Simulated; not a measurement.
# Geometry relaxation of La₂Ni₂I (part 1 of 3)

- system: La₂Ni₂I (P-6m2, 5 atoms in the cell)
- method: DFT, PBEsol, plane waves, PAW, no spin polarisation

The structure derives from a Materials Project entry. Some settings of this run were made unusual or wrong on purpose. Figures and captions count atoms from 1; the log counts them from 0 in places.

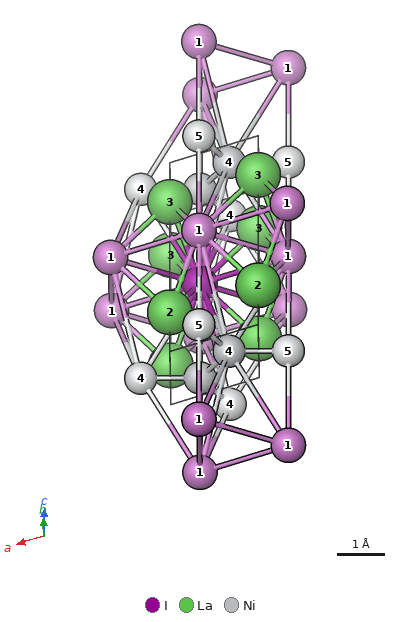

**Figure 1.** The input geometry (ball-and-stick view of the cell of the calculation, seen at an oblique angle; neighbours outside the cell are drawn fainter; atoms are numbered from 1 in the order of the input). An atom can appear more than once, as a periodic image.

Input:
```yaml
crystal:
  lattice:
    - [2.18863351, 0.0, 0.0]
    - [-1.09431676, 1.89541222, 0.0]
    - [0.0, 0.0, 4.70351139]
  atoms:
    - { symbol: I, position: [0.6666666667, 0.3333333333, 0.5] }
    - { symbol: La, position: [0.0, 0.0, 0.20769344] }
    - { symbol: La, position: [0.0, 0.0, 0.79230656] }
    - { symbol: Ni, position: [0.3333333333, 0.6666666667, 0.0] }
    - { symbol: Ni, position: [0.6666666667, 0.3333333333, 0.0] }
basis:
  ecutwfc: 420
kpoints:
  mp_grid: { grid: [9, 9, 4] }
hamiltonian:
  xc: pbesol
scf:
  occupations: { method: gaussian, width: 0.05 }
  max_iter: 75
output:
  forces: true
  eigenvalues: true
  stress: true
relax:
  adjacent_minimum: "off"
  f_tol: 0.005
  max_steps: 80
  cell: { stress_tol: 0.05 }
```

Launch command:
```bash
dft run input.yaml --threads 8 --pin off --max-ram 14336MiB --backend cpu --events-out ev --progress --plain --runs-dir out
```

What the program printed:
```
The last accepted step is kept in [file] (removed where the run ends without a failure and the disk answers)
Engine: dft, aarch64-unknown-linux-gnu
Pseudopotentials: kind: paw
Pseudopotential: I, paw, valence charge 17, recommended cutoff 420 eV (normal), I.paw
Pseudopotential: La, paw, valence charge 11, recommended cutoff 420 eV (normal), La.paw
Pseudopotential: Ni, paw, valence charge 18, recommended cutoff 420 eV (normal), Ni.paw
Functional definition: PBEsol
  exchange = pbesol_x
  correlation = pbesol_c
Crystal: 5 atoms, lattice volume = 19.512 Å³
Basis set: ecut = 420 eV, 399 PW (Γ), exchange–correlation on 30×30×64 points (8 copies of the dense FFT grid, shifted against one another)
Bands: 45, of which v1, the nominal top of the filled ones, is band 38 counted from 1 (37 counted from 0)
Symmetry: 12 space group operations
Space group: P-6m2 (ITA 187), of the structure as read, at distance tolerance 2.7e-5 Å
k-points: 36 of 324 (time reversal used)
Non-local potential: I, projectors of the file, l = 0: 2, l = 1: 2, l = 2: 2, l = 3: 2
Non-local potential: La, projectors of the file, l = 0: 3, l = 1: 2, l = 2: 2, l = 3: 3
Non-local potential: Ni, projectors of the file, l = 0: 3, l = 1: 2, l = 2: 3, l = 3: 1
PAW form: soft (Blöchl's): semilocal exchange-correlation on the pseudo side does not see the compensation charge
PAW frozen core: I, regenerated for the run's functional, and the local potential with it (the file was generated under x = pbe(κ = 0.804, μ = 0.2195149727645171), c = pbe(β = 0.06672455060314922))
PAW frozen core: La, regenerated for the run's functional, and the local potential with it (the file was generated under x = pbe(κ = 0.804, μ = 0.2195149727645171), c = pbe(β = 0.06672455060314922))
PAW frozen core: Ni, regenerated for the run's functional, and the local potential with it (the file was generated under x = pbe(κ = 0.804, μ = 0.2195149727645171), c = pbe(β = 0.06672455060314922))
PAW one-centre angular grid: I, 590 points (default); XC on 64 Gauss nodes
PAW one-centre angular grid: La, 590 points (default); XC on 64 Gauss nodes
PAW one-centre angular grid: Ni, 590 points (default); XC on 64 Gauss nodes
Initial density: superposition of atomic densities (neutral atoms: chi_scale 0, normalization atom), corrected by the library's trained network
Initial wavefunctions: pseudopotential atomic-orbital guess
Functional: x = pbesol(κ = 0.804, μ = 0.12345679012345678), c = pbesol(β = 0.046)
SCF iter   1: F=—  HF=-31432.879355 eV  |F-HF|=—  |Δ(HF+E_count)|=         —  Δρ=2.66e0  dr2=1.77e3  ethr=1.77e-3  ⟨swp⟩=30.6  Hψ=21311  notcnv=0  defer=14
preconditioner: auto → Kerker (q_TF=auto, 3.415 Å⁻¹)  [metal: Δε(μ)=0.026 eV  Ē_g=18.159 eV  σ=0.050 eV  W_gap=0.28  n_scr=10 (ndim 8)  ℏωp=43.7 eV  f_vac=0.010  D(μ)=2.00/eV (n_scr^D=36)]
SCF iter   2: F=—  HF=-31124.776964 eV  |F-HF|=—  |Δ(HF+E_count)|=    3.08e2  Δρ=1.24e0  dr2=4.07e2  ethr=1.77e-3  ⟨swp⟩=21.0  Hψ=14857  notcnv=0  defer=153
SCF iter   3: F=—  HF=-31004.746428 eV  |F-HF|=—  |Δ(HF+E_count)|=    1.20e2  Δρ=6.43e-1  dr2=1.31e2  ethr=1.77e-3  ⟨swp⟩=17.8  Hψ=11994  notcnv=0  defer=204
SCF iter   4: F=—  HF=-30970.587043 eV  |F-HF|=—  |Δ(HF+E_count)|=    3.42e1  Δρ=1.97e-1  dr2=2.91e0  ethr=1.77e-3  ⟨swp⟩=17.1  Hψ=11244  notcnv=0  defer=206
SCF iter   5: F=—  HF=-30976.734362 eV  |F-HF|=—  |Δ(HF+E_count)|=    6.15e0  Δρ=7.25e-2  dr2=7.48e-1  ethr=1.77e-3  ⟨swp⟩=13.2  Hψ=8738  notcnv=0  defer=122
SCF iter   6: F=—  HF=-30976.431612 eV  |F-HF|=—  |Δ(HF+E_count)|=   3.03e-1  Δρ=5.23e-2  dr2=2.68e-1  ethr=9.98e-4  ⟨swp⟩=12.1  Hψ=6928  notcnv=0  defer=124
SCF iter   7: F=—  HF=-30976.321704 eV  |F-HF|=—  |Δ(HF+E_count)|=   1.10e-1  Δρ=2.02e-2  dr2=4.58e-2  ethr=3.57e-4  ⟨swp⟩=12.9  Hψ=5635  notcnv=0  defer=109
SCF iter   8: F=—  HF=-30976.319158 eV  |F-HF|=—  |Δ(HF+E_count)|=   2.55e-3  Δρ=6.52e-3  dr2=7.32e-3  ethr=6.11e-5  ⟨swp⟩=11.9  Hψ=6813  notcnv=0  defer=93
SCF iter   9: F=—  HF=-30976.318682 eV  |F-HF|=—  |Δ(HF+E_count)|=   4.76e-4  Δρ=1.03e-3  dr2=1.56e-4  ethr=9.77e-6  ⟨swp⟩=6.5  Hψ=6039  notcnv=0  defer=66
SCF iter  10: F=—  HF=-30976.318959 eV  |F-HF|=—  |Δ(HF+E_count)|=   2.76e-4  Δρ=1.82e-4  dr2=6.48e-6  ethr=2.08e-7  ⟨swp⟩=8.2  Hψ=7622  notcnv=0  defer=64
SCF iter  11: F=—  HF=-30976.318963 eV  |F-HF|=—  |Δ(HF+E_count)|=   4.75e-6  Δρ=8.87e-5  dr2=1.06e-6  ethr=8.64e-9  ⟨swp⟩=7.8  Hψ=8348  notcnv=0  defer=61
SCF iter  12: F=—  HF=-30976.318963 eV  |F-HF|=—  |Δ(HF+E_count)|=   2.07e-7  Δρ=3.76e-5  dr2=1.98e-7  ethr=1.41e-9  ⟨swp⟩=6.6  Hψ=5852  notcnv=0  defer=61
SCF iter  13: F=-30976.318963 eV  HF=-30976.318963 eV  |F-HF|=8.31e-9  |Δ(HF+E_count)|=   1.19e-8  Δρ=6.20e-6  dr2=6.20e-9  ethr=1.33e-10  ⟨swp⟩=70.6  Hψ=51292  notcnv=0
SCF 1 converged in 13 iterations: F = -30976.318963 eV  dr2 = 6.20e-9
  greatest PAW one-centre occupation: 1.712 electrons in one spin orbital (limit 2), on the Ni atom at site 3 (counted from 0), in its partial waves of l = 1
relax step   1: F+E_penalty+E_count = -30976.31896346 eV  Δ(F+E_penalty+E_count) = +0.000e0 eV  max|allowed force component| = 1.560e2 eV/Å  Δτ_max = 0.0000 Å  P = +6145.699 GPa  Ω = 19.512 Å³  (13 SCF iters, dr2 threshold 1.00e-7 eV, accepted)
Crystal: 5 atoms, lattice volume = 22.401 Å³
Basis set: ecut = 420 eV, 425 PW (Γ), exchange–correlation on 30×30×64 points (8 copies of the dense FFT grid, shifted against one another)
Initial density: handed on by an earlier stage of this run
Initial wavefunctions: those handed on with the density
SCF iter   1: F=—  HF=-31087.991023 eV  |F-HF|=—  |Δ(HF+E_count)|=         —  Δρ=4.60e-1  dr2=8.21e1  ethr=3.10e-3  ⟨swp⟩=25.3  Hψ=16491  notcnv=0  defer=2
preconditioner: auto → Kerker (q_TF=auto, 3.337 Å⁻¹)  [metal: Δε(μ)=0.023 eV  Ē_g=26.597 eV  σ=0.050 eV  W_gap=0.24  n_scr=10 (ndim 8)  ℏωp=60.3 eV  f_vac=0.000  D(μ)=3.16/eV (n_scr^D=48)]
SCF iter   2: F=—  HF=-31080.164333 eV  |F-HF|=—  |Δ(HF+E_count)|=    7.83e0  Δρ=1.39e-1  dr2=1.25e1  ethr=3.10e-3  ⟨swp⟩=12.4  Hψ=7395  notcnv=0  defer=99
preconditioner: auto → none  [insulator: Δε(μ)=0.074 eV  Ē_g=26.627 eV  σ=0.050 eV  W_gap=0.68  n_scr=10 (ndim 8)  ℏωp=60.3 eV  f_vac=0.000  D(μ)=2.12/eV (n_scr^D=36)  ε∞_Penn≈6.1]
SCF iter   3: F=—  HF=-31079.941439 eV  |F-HF|=—  |Δ(HF+E_count)|=   2.23e-1  Δρ=1.22e-1  dr2=1.43e1  ethr=3.10e-3  ⟨swp⟩=12.3  Hψ=6918  notcnv=0  defer=122
SCF iter   4: F=—  HF=-31077.891656 eV  |F-HF|=—  |Δ(HF+E_count)|=    2.05e0  Δρ=3.14e-2  dr2=1.24e-1  ethr=3.10e-3  ⟨swp⟩=10.2  Hψ=4794  notcnv=0  defer=134
SCF iter   5: F=—  HF=-31077.907955 eV  |F-HF|=—  |Δ(HF+E_count)|=   1.63e-2  Δρ=1.49e-2  dr2=7.77e-2  ethr=1.66e-4  ⟨swp⟩=9.3  Hψ=6056  notcnv=0  defer=100
SCF iter   6: F=—  HF=-31077.899017 eV  |F-HF|=—  |Δ(HF+E_count)|=   8.94e-3  Δρ=4.06e-3  dr2=7.85e-3  ethr=1.04e-4  ⟨swp⟩=8.4  Hψ=3819  notcnv=0  defer=78
SCF iter   7: F=—  HF=-31077.899477 eV  |F-HF|=—  |Δ(HF+E_count)|=   4.60e-4  Δρ=2.07e-3  dr2=9.92e-4  ethr=1.05e-5  ⟨swp⟩=5.8  Hψ=4892  notcnv=0  defer=76
SCF iter   8: F=—  HF=-31077.899837 eV  |F-HF|=—  |Δ(HF+E_count)|=   3.59e-4  Δρ=7.26e-4  dr2=1.70e-4  ethr=1.32e-6  ⟨swp⟩=4.7  Hψ=3468  notcnv=0  defer=73
SCF iter   9: F=—  HF=-31077.899896 eV  |F-HF|=—  |Δ(HF+E_count)|=   5.90e-5  Δρ=2.78e-4  dr2=3.00e-5  ethr=2.27e-7  ⟨swp⟩=4.2  Hψ=3638  notcnv=0  defer=73
SCF iter  10: F=—  HF=-31077.899898 eV  |F-HF|=—  |Δ(HF+E_count)|=   1.86e-6  Δρ=1.05e-4  dr2=2.41e-6  ethr=4.00e-8  ⟨swp⟩=5.0  Hψ=3935  notcnv=0  defer=73
SCF iter  11: F=—  HF=-31077.899898 eV  |F-HF|=—  |Δ(HF+E_count)|=   6.71e-7  Δρ=6.90e-5  dr2=1.21e-6  ethr=6.67e-10  ⟨swp⟩=66.7  Hψ=32451  notcnv=0
SCF iter  12: F=-31077.899898 eV  HF=-31077.899898 eV  |F-HF|=4.81e-9  |Δ(HF+E_count)|=   1.54e-7  Δρ=7.42e-6  dr2=6.24e-9  ethr=6.67e-10  ⟨swp⟩=21.9  Hψ=16375  notcnv=0
SCF 2 converged in 12 iterations: F = -31077.899898 eV  dr2 = 6.24e-9
  greatest PAW one-centre occupation: 1.397 electrons in one spin orbital (limit 2), on the Ni atom at site 3 (counted from 0), in its partial waves of l = 1
relax step   2: F+E_penalty+E_count = -31077.89989816 eV  Δ(F+E_penalty+E_count) = -1.016e2 eV  max|allowed force component| = 8.195e1 eV/Å  Δτ_max = 0.0494 Å  P = +4193.083 GPa  Ω = 22.401 Å³  energy of the carried Pulay correction = -1.795e0 eV  (12 SCF iters, dr2 threshold 5.00e-7 eV, accepted)
[... from here on the SCF iterations and repeated set-up lines of each step are left out, up to the last step ...]
SCF 3 converged in 10 iterations: F = -31147.463864 eV  dr2 = 1.59e-7
relax step   3: F+E_penalty+E_count = -31147.46386381 eV  Δ(F+E_penalty+E_count) = -6.956e1 eV  max|allowed force component| = 4.691e1 eV/Å  Δτ_max = 0.0282 Å  P = +2964.787 GPa  Ω = 25.442 Å³  energy of the carried Pulay correction = -3.310e0 eV  (10 SCF iters, dr2 threshold 5.00e-7 eV, accepted)
SCF 4 converged in 10 iterations: F = -31201.783471 eV  dr2 = 4.02e-8
relax step   4: F+E_penalty+E_count = -31201.78347084 eV  Δ(F+E_penalty+E_count) = -5.432e1 eV  max|allowed force component| = 2.449e1 eV/Å  Δτ_max = 0.0233 Å  P = +2073.957 GPa  Ω = 28.912 Å³  energy of the carried Pulay correction = -4.708e0 eV  (10 SCF iters, dr2 threshold 5.00e-7 eV, accepted)
SCF 5 converged in 10 iterations: F = -31243.196910 eV  dr2 = 9.33e-8
relax step   5: F+E_penalty+E_count = -31243.19690993 eV  Δ(F+E_penalty+E_count) = -4.141e1 eV  max|allowed force component| = 1.172e1 eV/Å  Δτ_max = 0.0153 Å  P = +1426.363 GPa  Ω = 32.809 Å³  energy of the carried Pulay correction = -5.978e0 eV  (10 SCF iters, dr2 threshold 5.00e-7 eV, accepted)
SCF 6 converged in 9 iterations: F = -31272.894901 eV  dr2 = 1.00e-7
relax step   6: F+E_penalty+E_count = -31272.89490149 eV  Δ(F+E_penalty+E_count) = -2.970e1 eV  max|allowed force component| = 4.834e0 eV/Å  Δτ_max = 0.0088 Å  P = +953.320 GPa  Ω = 36.982 Å³  energy of the carried Pulay correction = -7.085e0 eV  (9 SCF iters, dr2 threshold 5.00e-7 eV, accepted)
SCF 7 converged in 8 iterations: F = -31293.774147 eV  dr2 = 2.00e-7
relax step   7: F+E_penalty+E_count = -31293.77414664 eV  Δ(F+E_penalty+E_count) = -2.088e1 eV  max|allowed force component| = 4.886e0 eV/Å  Δτ_max = 0.0156 Å  P = +583.785 GPa  Ω = 41.641 Å³  energy of the carried Pulay correction = -8.099e0 eV  (8 SCF iters, dr2 threshold 5.00e-7 eV, accepted)
SCF 8 converged in 8 iterations: F = -31305.595688 eV  dr2 = 1.08e-7
relax step   8: F+E_penalty+E_count = -31305.59568789 eV  Δ(F+E_penalty+E_count) = -1.182e1 eV  max|allowed force component| = 2.721e0 eV/Å  Δτ_max = 0.0011 Å  P = +299.385 GPa  Ω = 46.288 Å³  energy of the carried Pulay correction = -8.938e0 eV  (8 SCF iters, dr2 threshold 5.00e-7 eV, accepted)
SCF 9 converged in 8 iterations: F = -31310.146221 eV  dr2 = 4.31e-7
relax step   9: F+E_penalty+E_count = -31310.14622132 eV  Δ(F+E_penalty+E_count) = -4.551e0 eV  max|allowed force component| = 8.977e-1 eV/Å  Δτ_max = 0.0010 Å  P = +52.120 GPa  Ω = 51.179 Å³  energy of the carried Pulay correction = -9.681e0 eV  (8 SCF iters, dr2 threshold 5.00e-7 eV, accepted)
SCF 10 converged in 8 iterations: F = -31310.170703 eV  dr2 = 1.93e-8
relax step  10: F+E_penalty+E_count = -31310.17070339 eV  Δ(F+E_penalty+E_count) = -2.448e-2 eV  max|allowed force component| = 5.440e-1 eV/Å  Δτ_max = 0.0019 Å  P = -2.294 GPa  Ω = 52.347 Å³  energy of the carried Pulay correction = -9.842e0 eV  (8 SCF iters, dr2 threshold 5.00e-7 eV, accepted)
SCF 11 converged in 7 iterations: F = -31310.179762 eV  dr2 = 1.76e-7
relax step  11: F+E_penalty+E_count = -31310.17976229 eV  Δ(F+E_penalty+E_count) = -9.059e-3 eV  max|allowed force component| = 3.630e-1 eV/Å  Δτ_max = 0.0019 Å  P = -0.285 GPa  Ω = 52.302 Å³  energy of the carried Pulay correction = -9.835e0 eV  (7 SCF iters, dr2 threshold 5.00e-7 eV, accepted)
SCF 12 converged in 6 iterations: F = -31310.182678 eV  dr2 = 4.48e-8
relax step  12: F+E_penalty+E_count = -31310.18267801 eV  Δ(F+E_penalty+E_count) = -2.916e-3 eV  max|allowed force component| = 1.846e-2 eV/Å  Δτ_max = 0.0037 Å  P = -0.129 GPa  Ω = 52.293 Å³  energy of the carried Pulay correction = -9.834e0 eV  (6 SCF iters, dr2 threshold 5.00e-7 eV, accepted)
SCF 13 converged in 6 iterations: F = -31310.183046 eV  dr2 = 1.46e-11
relax step  13: F+E_penalty+E_count = -31310.18304603 eV  Δ(F+E_penalty+E_count) = -3.680e-4 eV  max|allowed force component| = 3.200e-3 eV/Å  Δτ_max = 0.0002 Å  P = +0.012 GPa  Ω = 52.291 Å³  energy of the carried Pulay correction = -9.834e0 eV  (6 SCF iters, dr2 threshold 4.46e-8 eV, accepted)
SCF 14 converged in 6 iterations: F = -31310.183027 eV  dr2 = 2.98e-11
relax step  14: F+E_penalty+E_count = -31310.18302652 eV  Δ(F+E_penalty+E_count) = +1.950e-5 eV  max|allowed force component| = 8.546e-5 eV/Å  Δτ_max = 0.0000 Å  P = -0.000 GPa  Ω = 52.291 Å³  energy of the carried Pulay correction = -9.834e0 eV  (6 SCF iters, dr2 threshold 7.58e-9 eV, accepted)
SCF 15 converged in 13 iterations: F = -31331.645608 eV  dr2 = 1.25e-11
relax step  15: F+E_penalty+E_count = -31331.64560767 eV  Δ(F+E_penalty+E_count) = -2.146e1 eV  max|allowed force component| = 1.440e0 eV/Å  Δτ_max = 0.0000 Å  P = +339.027 GPa  Ω = 52.291 Å³  stress off target by 3.46e2 GPa  SCF on the basis re-selected at this cell (its energy is not comparable with the rows above)  (13 SCF iters)
SCF 16 converged in 9 iterations: F = -31341.878827 eV  dr2 = 1.38e-7
relax step  16: F+E_penalty+E_count = -31341.87882703 eV  Δ(F+E_penalty+E_count) = -1.023e1 eV  max|allowed force component| = 7.119e-1 eV/Å  Δτ_max = 0.0056 Å  P = +246.527 GPa  Ω = 57.940 Å³  energy of the carried Pulay correction = -9.994e-3 eV  (9 SCF iters, dr2 threshold 5.00e-7 eV, accepted)
SCF 17 converged in 10 iterations: F = -31349.673864 eV  dr2 = 7.73e-8
relax step  17: F+E_penalty+E_count = -31349.67386402 eV  Δ(F+E_penalty+E_count) = -7.795e0 eV  max|allowed force component| = 2.871e-1 eV/Å  Δτ_max = 0.0035 Å  P = +178.244 GPa  Ω = 63.893 Å³  energy of the carried Pulay correction = -2.026e-2 eV  (10 SCF iters, dr2 threshold 5.00e-7 eV, accepted)
SCF 18 converged in 10 iterations: F = -31355.468103 eV  dr2 = 1.42e-7
relax step  18: F+E_penalty+E_count = -31355.46810261 eV  Δ(F+E_penalty+E_count) = -5.794e0 eV  max|allowed force component| = 2.941e-2 eV/Å  Δτ_max = 0.0015 Å  P = +125.517 GPa  Ω = 70.058 Å³  energy of the carried Pulay correction = -3.057e-2 eV  (10 SCF iters, dr2 threshold 5.00e-7 eV, accepted)
SCF 19 converged in 10 iterations: F = -31359.730868 eV  dr2 = 1.48e-8
relax step  19: F+E_penalty+E_count = -31359.73086758 eV  Δ(F+E_penalty+E_count) = -4.263e0 eV  max|allowed force component| = 2.040e-1 eV/Å  Δτ_max = 0.0007 Å  P = +83.350 GPa  Ω = 76.677 Å³  energy of the carried Pulay correction = -4.124e-2 eV  (10 SCF iters, dr2 threshold 5.00e-7 eV, accepted)
SCF 20 converged in 9 iterations: F = -31362.656427 eV  dr2 = 3.70e-7
relax step  20: F+E_penalty+E_count = -31362.65642684 eV  Δ(F+E_penalty+E_count) = -2.926e0 eV  max|allowed force component| = 3.292e-1 eV/Å  Δτ_max = 0.0045 Å  P = +48.539 GPa  Ω = 83.881 Å³  energy of the carried Pulay correction = -5.239e-2 eV  (9 SCF iters, dr2 threshold 5.00e-7 eV, accepted)
SCF 21 converged in 9 iterations: F = -31364.257324 eV  dr2 = 4.68e-7
relax step  21: F+E_penalty+E_count = -31364.25732431 eV  Δ(F+E_penalty+E_count) = -1.601e0 eV  max|allowed force component| = 3.213e-1 eV/Å  Δτ_max = 0.0101 Å  P = +18.809 GPa  Ω = 91.609 Å³  energy of the carried Pulay correction = -6.381e-2 eV  (9 SCF iters, dr2 threshold 5.00e-7 eV, accepted)
SCF 22 converged in 8 iterations: F = -31364.588150 eV  dr2 = 1.24e-7
relax step  22: F+E_penalty+E_count = -31364.58814972 eV  Δ(F+E_penalty+E_count) = -3.308e-1 eV  max|allowed force component| = 2.355e-1 eV/Å  Δτ_max = 0.0127 Å  P = -0.320 GPa  Ω = 97.360 Å³  energy of the carried Pulay correction = -7.202e-2 eV  (8 SCF iters, dr2 threshold 5.00e-7 eV, accepted)
SCF 23 converged in 7 iterations: F = -31364.590818 eV  dr2 = 3.97e-7
relax step  23: F+E_penalty+E_count = -31364.59081796 eV  Δ(F+E_penalty+E_count) = -2.668e-3 eV  max|allowed force component| = 1.330e-1 eV/Å  Δτ_max = 0.0040 Å  P = -0.122 GPa  Ω = 97.333 Å³  energy of the carried Pulay correction = -7.197e-2 eV  (7 SCF iters, dr2 threshold 5.00e-7 eV, accepted)
SCF 24 converged in 8 iterations: F = -31364.592042 eV  dr2 = 8.99e-8
relax step  24: F+E_penalty+E_count = -31364.59204167 eV  Δ(F+E_penalty+E_count) = -1.224e-3 eV  max|allowed force component| = 4.597e-3 eV/Å  Δτ_max = 0.0057 Å  P = +0.020 GPa  Ω = 97.342 Å³  energy of the carried Pulay correction = -7.198e-2 eV  (8 SCF iters, dr2 threshold 5.00e-7 eV, accepted)
SCF 25 converged in 12 iterations: F = -31366.637008 eV  dr2 = 8.65e-12
```

Time and hardware: the run behind this (5 atoms in its input) took 65 s of wall time on 8 threads of Arm Neoverse V2, with a peak memory of 0.71 GiB. The host was shared, and the program was a development build.
